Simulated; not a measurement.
Run report: Mg₈Si₄HO, nudged elastic band (part 2 of 2)

Mg₈Si₄HO (slab, 14 atoms in the cell); DFT PBEsol, scalar-relativistic, plane waves, PAW, no spin polarisation; cutoff 420 eV, 3×3×1 k-mesh, Gaussian smearing of 0.1 eV. The structure derives from an entry of the Crystallography Open Database. One setting was made poor on purpose. The input holds or restrains some coordinates. It belongs to a series of runs on one base structure; here: band between the two ends.

Geometry of the input (Å; fractional positions):
```
6.3910  0.0000  0.0000
0.0000  6.3910  0.0000
0.0000  0.0000  15.7933
Mg 0.2316  0.8632  0.3394
Mg 0.4589  0.4583  0.2779
Si 0.0000  0.0000  0.0633
Mg 0.2431  0.2440  0.1449
Mg 0.2673  0.7717  0.1424
Si 0.0360  0.5430  0.2618
Mg 0.7582  0.7579  0.1525
Mg 0.7706  0.2662  0.1421
Si 0.5423  0.0353  0.2616
Mg 0.8645  0.2302  0.3386
Mg 0.7649  0.7646  0.3575
Si 0.5000  0.5000  0.0633
O  -0.0164  0.9827  0.4059
H  0.0020  1.0048  0.4666
```

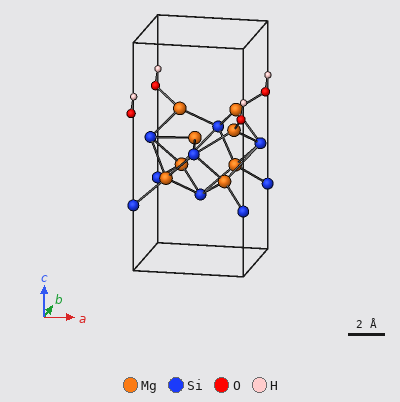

Fig. 1: The starting structure (ball-and-stick view of the cell of the calculation, with the vacuum cut short, seen slightly off an axis). An atom can appear more than once, as a periodic image.

```
Free energy (F): -18355.055438 eV
Harris-Foulkes:  -18355.055438 eV  (|F-HF|=1.58e-9)
Internal energy: -18355.024577 eV  (E = F + TS)
E sigma→0 (E₀):  -18355.040008 eV
Entropy (-TS):   -0.030860 eV (-2.204 meV/atom)
Fermi energy:    0.075447 eV
--- Per-component energies (eV) ---
  E_band       = -3430.407683
  E_kinetic    = 941.594947
  E_local      = -37196.413604  (includes V_loc(G=0)·N_el)
  E_nonlocal   = 926.207388
  E_hartree    = 16367.650610
  E_xc         = -520.465675
  E_vxc        = -577.253306  (∫ρ·V_xc dr)
  E_paw        = -4397.391699  (= ΣΔE_a)
  E_vpaw       = -259.846782  (= ΣTr[D̂ρ^β])
  E_aug_tail   = 0.001295  (compensation charges beyond the density's cutoff)
[...]
  E_ewald      = 5523.159732
  E_core_change = 0.632429  (= ΣΔE_core)
  E_smearing   = -0.030860  (= −TS)
  E_closure    = -0.000000  (closes the sum)
  Σ components = -18355.055438   (vs F -18355.055438, Δ=0.00e0)
--- Forces (eV/Å), atoms counted from 1 ---
  atom   1  Mg    -0.10804201     0.03688771     0.04702441
  atom   2  Mg     0.43621482     0.42397562     0.01559254
  atom   3  Si    -0.15982698    -0.16976583    -0.14879906
  atom   4  Mg    -0.00761230    -0.01228968    -0.01109183
  atom   5  Mg    -0.00616502    -0.01003909    -0.00673301
  atom   6  Si    -0.01651293    -0.08587694     0.07632702
  atom   7  Mg     0.01622581     0.00559628    -0.05902575
  atom   8  Mg    -0.00694731     0.00179378     0.00273858
  atom   9  Si    -0.07034882    -0.00266513     0.05738555
  atom  10  Mg     0.04837015    -0.15073548     0.02867153
  atom  11  Mg    -0.32987689    -0.32744837    -0.21711137
  atom  12  Si    -0.12848557    -0.18092193    -0.12548784
  atom  13  O     -0.42529448    -0.46789777     0.39847794
  atom  14  H      0.75832977     0.93938829    -0.05803361
  max |Σ_I F_I| component: 6.49e-5 eV/Å
--- Band table (eV; the first three rows and the last of 5) ---
  k-point 0: bands = ["-76.1051", "-76.0053", "-75.8993", "-75.8930", "-75.1017", "-75.0755", "-75.0739", "-75.0225", "-43.0939", "-43.0381", "-43.0110", "-42.9975", "-42.9392", "-42.9104", "-42.8826", "-42.8820", "-42.8443", "-42.8330", "-42.7988", "-42.7981", "-42.0675", "-42.0623", "-42.0413", "-42.0397", "-42.0282", "-42.0266", "-42.0096", "-41.9910", "-41.9862", "-41.9780", "-41.9766", "-41.9387", "-21.2028", "-9.0061", "-8.4564", "-7.2942", "-6.9804", "-6.2405", "-5.8673", "-5.5839", "-3.6738", "-3.6338", "-3.3310", "-2.1825", "-1.6945", "-1.6358", "-1.4781", "-1.4267", "-1.0789", "-0.6769", "0.0508", "0.1382", "0.3735", "0.5376", "0.9989", "1.1177", "1.2778", "1.5726", "1.9008", "2.6894", "3.2806", "3.5722", "3.7361", "3.7874", "3.8198", "3.9633"]
  k-point 1: bands = ["-76.1051", "-76.0053", "-75.8993", "-75.8930", "-75.1017", "-75.0755", "-75.0739", "-75.0225", "-43.0939", "-43.0381", "-43.0109", "-42.9975", "-42.9389", "-42.9104", "-42.8827", "-42.8820", "-42.8444", "-42.8331", "-42.7988", "-42.7982", "-42.0668", "-42.0623", "-42.0411", "-42.0398", "-42.0282", "-42.0264", "-42.0091", "-41.9912", "-41.9856", "-41.9793", "-41.9767", "-41.9392", "-21.2026", "-8.9577", "-8.2612", "-7.6720", "-6.8314", "-6.4909", "-5.8461", "-5.5077", "-3.4322", "-3.2796", "-3.1122", "-2.7859", "-2.3659", "-2.3194", "-1.3527", "-1.1032", "-0.9004", "-0.5260", "-0.1627", "-0.1181", "0.1620", "0.7986", "1.3500", "1.6455", "2.1007", "2.4734", "2.6756", "2.8426", "3.1021", "3.2008", "3.6623", "3.9159", "4.1263", "4.3705"]
  k-point 2: bands = ["-76.1051", "-76.0053", "-75.8993", "-75.8930", "-75.1017", "-75.0755", "-75.0739", "-75.0225", "-43.0939", "-43.0380", "-43.0110", "-42.9975", "-42.9391", "-42.9100", "-42.8826", "-42.8820", "-42.8443", "-42.8332", "-42.7989", "-42.7982", "-42.0668", "-42.0623", "-42.0409", "-42.0399", "-42.0281", "-42.0265", "-42.0092", "-41.9897", "-41.9873", "-41.9790", "-41.9766", "-41.9392", "-21.2027", "-8.9481", "-8.2680", "-7.6818", "-6.8332", "-6.4900", "-5.8233", "-5.5235", "-3.4332", "-3.2754", "-3.1050", "-2.7922", "-2.3878", "-2.3062", "-1.3529", "-1.1030", "-0.9009", "-0.5241", "-0.1547", "-0.1089", "0.1313", "0.8043", "1.3230", "1.7040", "2.0989", "2.4867", "2.6874", "2.8506", "3.1090", "3.2053", "3.6664", "3.8702", "4.1136", "4.3592"]
  k-point 4: bands = ["-76.1051", "-76.0053", "-75.8993", "-75.8930", "-75.1017", "-75.0755", "-75.0739", "-75.0226", "-43.0938", "-43.0380", "-43.0109", "-42.9974", "-42.9389", "-42.9100", "-42.8827", "-42.8820", "-42.8444", "-42.8333", "-42.7990", "-42.7983", "-42.0661", "-42.0623", "-42.0407", "-42.0400", "-42.0281", "-42.0264", "-42.0087", "-41.9898", "-41.9868", "-41.9804", "-41.9767", "-41.9397", "-21.2025", "-8.9247", "-8.1018", "-7.7752", "-6.7932", "-6.6429", "-5.8140", "-5.5054", "-4.0121", "-3.7294", "-3.1409", "-3.0132", "-1.9491", "-1.5330", "-1.1809", "-1.0343", "-0.7408", "-0.3865", "-0.1438", "0.2341", "0.2740", "0.8828", "1.4026", "1.6016", "1.7056", "2.1339", "2.9034", "3.2748", "3.3558", "3.4981", "3.7083", "3.9186", "4.0555", "4.1256"]
this run last wrote the band of iteration 12 to [file]
--- NEB band (6 images, 12 band iterations, 439 SCF iterations) ---
  forward barrier  = 0.792037 eV
  backward barrier = 1.286336 eV
  lagrangian_above_aufbau_ev (what the smearing adds, to first order; not taken off the barriers): saddle image -0.018027 eV, end points -0.013872 and -0.015593 eV
  energies are F+E_penalty+E_count in eV, relative to image 0
  image     s (Å)  Δ vs image 0  max|band force component| (eV/Å)
      0    0.0000      0.000000                                 —
      1    1.8232      0.067247                          1.391e-2
  *   2    3.6464      0.792037                          3.407e-2
      3    5.4697      0.596485                          3.518e-2
      4    7.2929     -0.154970                          2.048e-2
      5    9.1162     -0.494299                                 —
  highest-image geometry (image 2):
  cell:  # Å, volume = 645.0734 Å³
    - [6.391, 0.0, 0.0]
    - [0.0, 6.391, 0.0]
    - [0.0, 0.0, 15.79325]
  atoms:
    - { symbol: Mg, position: [0.16507331910969653, 0.7564237809111451, 0.348952475257152] }
    - { symbol: Mg, position: [0.25968046849423876, 0.2541194078284626, 0.3532704103097533] }
    - { symbol: Si, position: [0.0, 0.0, 0.06331819600000001] }
    - { symbol: Mg, position: [0.24815267001298022, 0.24523949293569502, 0.15089169220099596] }
    - { symbol: Mg, position: [0.23647480444236102, 0.7344945353972129, 0.1488230288893813] }
    - { symbol: Si, position: [-0.02165278898429121, 0.4501047762092267, 0.2632365427382694] }
    - { symbol: Mg, position: [0.7503855691687941, 0.7472299020800576, 0.14639947831456893] }
    - { symbol: Mg, position: [0.7325259202801947, 0.2333486525238264, 0.14954461862363053] }
    - { symbol: Si, position: [0.46025477441172535, -0.02463327987838047, 0.2635234750931253] }
    - { symbol: Mg, position: [0.7647166429965577, 0.15486952389054764, 0.35324896778586384] }
    - { symbol: Mg, position: [0.6834276482811146, 0.6778201147659301, 0.33411880196708027] }
    - { symbol: Si, position: [0.5, 0.5, 0.06331819600000001] }
    - { symbol: O, position: [-0.11055463421340755, 0.8704520138712231, 0.4040629639229733] }
    - { symbol: H, position: [-0.17410780656883534, 0.7832360477032191, 0.45026818416855435] }
```

## The last band as extended XYZ (Å, eV, eV/Å)
```
14
Lattice="6.3910 0.0000 0.0000 0.0000 6.3910 0.0000 0.0000 0.0000 15.7933" Properties=species:S:1:pos:R:3:forces:R:3 image=0 energy=-18355.84747
Mg    1.4800    5.5165    5.3609    0.0003  -0.0048   0.0075
Mg    2.9327    2.9290    4.3892    0.0004   0.0020   0.0072
Si    0.0000    0.0000    1.0000   -0.0526  -0.0614  -0.4797
Mg    1.5538    1.5592    2.2879   -0.0086  -0.0021  -0.0083
Mg    1.7085    4.9321    2.2483   -0.0094   0.0006   0.0043
Si    0.2303    3.4700    4.1342   -0.0047   0.0040  -0.0070
Mg    4.8458    4.8438    2.4077    0.0055  -0.0022   0.0104
Mg    4.9247    1.7016    2.2448    0.0040  -0.0035   0.0013
Si    3.4661    0.2254    4.1321    0.0187   0.0030   0.0008
Mg    5.5252    1.4715    5.3476   -0.0009  -0.0042  -0.0051
Mg    4.8886    4.8864    5.6468   -0.0036  -0.0043  -0.0049
Si    3.1955    3.1955    1.0000    0.0555   0.0628   0.4879
O    -0.1051    6.2803    6.4105   -0.0145   0.0220   0.0134
H     0.0127    6.4215    7.3694    0.0103  -0.0119  -0.0279
14
Lattice="6.3910 0.0000 0.0000 0.0000 6.3910 0.0000 0.0000 0.0000 15.7933" Properties=species:S:1:pos:R:3:forces:R:3 image=1 energy=-18355.78023
Mg    1.1875    5.2076    5.4576    0.0109   0.0150   0.0054
Mg    2.3142    2.3001    5.2551    0.0272   0.0325  -0.0124
Si    0.0000    0.0000    1.0000   -0.1549  -0.1554  -0.1070
Mg    1.5691    1.5589    2.3844    0.0011   0.0020  -0.0048
Mg    1.5985    4.7815    2.3833    0.0002   0.0045   0.0005
Si    0.0126    3.1507    4.1940    0.0004   0.0139   0.0053
Mg    4.8169    4.8072    2.4436    0.0042   0.0022  -0.0054
Mg    4.7832    1.5940    2.3942    0.0021   0.0074  -0.0125
Si    3.1711   -0.0008    4.1945    0.0084   0.0070   0.0022
Mg    5.2124    1.1807    5.4808    0.0212   0.0118  -0.0009
Mg    4.5174    4.5006    5.6039    0.0052   0.0098   0.0229
Si    3.1955    3.1955    1.0000    0.0369  -0.0036   0.0973
O    -0.4721    5.9022    6.4569    0.0117   0.0083  -0.0081
H    -0.4138    5.9348    7.4304    0.0255   0.0444   0.0174
14
Lattice="6.3910 0.0000 0.0000 0.0000 6.3910 0.0000 0.0000 0.0000 15.7933" Properties=species:S:1:pos:R:3:forces:R:3 image=2 energy=-18355.05544
Mg    1.0550    4.8343    5.5111   -0.1080   0.0369   0.0470
Mg    1.6596    1.6241    5.5793    0.4362   0.4240   0.0156
Si    0.0000    0.0000    1.0000   -0.1598  -0.1698  -0.1488
Mg    1.5859    1.5673    2.3831   -0.0076  -0.0123  -0.0111
Mg    1.5113    4.6942    2.3504   -0.0062  -0.0100  -0.0067
Si   -0.1384    2.8766    4.1574   -0.0165  -0.0859   0.0763
Mg    4.7957    4.7755    2.3121    0.0162   0.0056  -0.0590
Mg    4.6816    1.4913    2.3618   -0.0069   0.0018   0.0027
Si    2.9415   -0.1574    4.1619   -0.0703  -0.0027   0.0574
Mg    4.8873    0.9898    5.5789    0.0484  -0.1507   0.0287
Mg    4.3678    4.3319    5.2768   -0.3299  -0.3274  -0.2171
Si    3.1955    3.1955    1.0000   -0.1285  -0.1809  -0.1255
O    -0.7066    5.5631    6.3815   -0.4253  -0.4679   0.3985
H    -1.1127    5.0057    7.1112    0.7583   0.9394  -0.0580
14
Lattice="6.3910 0.0000 0.0000 0.0000 6.3910 0.0000 0.0000 0.0000 15.7933" Properties=species:S:1:pos:R:3:forces:R:3 image=3 energy=-18355.25099
Mg    1.2168    4.8872    5.4658    0.0660   0.0079  -0.0169
Mg    1.3100    1.2936    5.4823   -0.1401  -0.1288  -0.0462
Si    0.0000    0.0000    1.0000   -0.1696  -0.1550   0.1015
Mg    1.5949    1.5777    2.3697   -0.0015   0.0046   0.0011
Mg    1.5383    4.7197    2.3423    0.0086   0.0057  -0.0071
Si   -0.0820    3.0606    4.0778    0.0299   0.0706  -0.0474
Mg    4.7857    4.7689    2.3938   -0.0042  -0.0086   0.0174
Mg    4.7166    1.5286    2.3503    0.0208   0.0195  -0.0039
Si    3.0954   -0.1086    4.1203    0.0602   0.0143  -0.0093
Mg    4.9044    1.2428    5.5139   -0.0117   0.1399  -0.0264
Mg    4.7807    4.7565    5.6267    0.1744   0.2024   0.1513
Si    3.1955    3.1955    1.0000    0.0165  -0.0347   0.0036
O    -0.1167    6.2694    5.9438    0.2351   0.2673  -0.1686
H    -1.8301    4.0778    7.2300   -0.2842  -0.4051   0.0508
14
Lattice="6.3910 0.0000 0.0000 0.0000 6.3910 0.0000 0.0000 0.0000 15.7933" Properties=species:S:1:pos:R:3:forces:R:3 image=4 energy=-18356.00244
Mg    1.6206    4.6805    5.5816    0.1225  -0.0665   0.0356
Mg    0.9808    1.0679    5.3482   -0.0801  -0.0642  -0.0387
Si    0.0000    0.0000    1.0000    0.0173  -0.2223   0.1806
Mg    1.6237    1.5919    2.3558    0.0054   0.0052  -0.0077
Mg    1.5897    4.7821    2.3766    0.0124   0.0139   0.0047
Si    0.0060    3.1359    4.0646    0.0226   0.0238   0.0011
Mg    4.7825    4.7744    2.4063   -0.0015  -0.0010  -0.0169
Mg    4.7823    1.5626    2.3321    0.0163   0.0122   0.0038
Si    3.2034    0.0112    4.1387    0.0273   0.0395   0.0016
Mg    4.2736    2.1178    5.3465   -0.1818   0.2533  -0.0328
Mg    5.0284    5.0702    5.6205    0.0715   0.0974  -0.0093
Si    3.1955    3.1955    1.0000    0.0845   0.1158   0.0130
O     0.2553    5.9166    6.1811    0.0980  -0.0878   0.0767
H    -2.5361    3.7072    6.4772   -0.2144  -0.1194  -0.2117
14
Lattice="6.3910 0.0000 0.0000 0.0000 6.3910 0.0000 0.0000 0.0000 15.7933" Properties=species:S:1:pos:R:3:forces:R:3 image=5 energy=-18356.34177
Mg    1.4644    4.8370    5.6085   -0.0053  -0.0047  -0.0161
Mg    0.5861    1.1430    5.1799   -0.0058   0.0018  -0.0102
Si    0.0000    0.0000    1.0000    0.0481  -0.2760  -0.0979
Mg    1.5150    1.6833    2.2420   -0.0047   0.0078  -0.0040
Mg    1.5704    4.8111    2.3831    0.0019  -0.0075  -0.0034
Si   -0.1792    3.3230    4.0031    0.0064  -0.0077   0.0248
Mg    4.6898    4.8934    2.3112   -0.0044   0.0023  -0.0031
Mg    4.8075    1.5666    2.2623    0.0096  -0.0059  -0.0103
Si    3.0250    0.1760    4.0509   -0.0086  -0.0019   0.0275
Mg    3.4323    2.8207    4.4319   -0.0059   0.0113   0.0035
Mg    4.8332    5.2657    5.5447    0.0070   0.0041  -0.0142
Si    3.1955    3.1955    1.0000   -0.0457   0.2780   0.0920
O     0.0669    6.0168    6.1843   -0.0007   0.0043   0.0065
H    -3.2200    3.9216    6.0369    0.0081  -0.0059   0.0047
```

## Summary

```csv
quantity,value
outcome,converged under the restraints of the input
"highest image above the start",0.792 eV
"highest image above the end",1.286 eV
electrons treated,103
wall time,2.1 min (CPU time 4.1 min)
peak memory,1.6 GiB
```

## Remarks

A deliberately poor setting: no climbing. The cell holds an odd number of electrons but the run has no spin polarisation. Whether the highest image is a saddle point, and of what order, was not checked.

Hardware: 2 threads of AMD EPYC 9R45 (Zen 5). The host was shared with other jobs. The program was a development build.
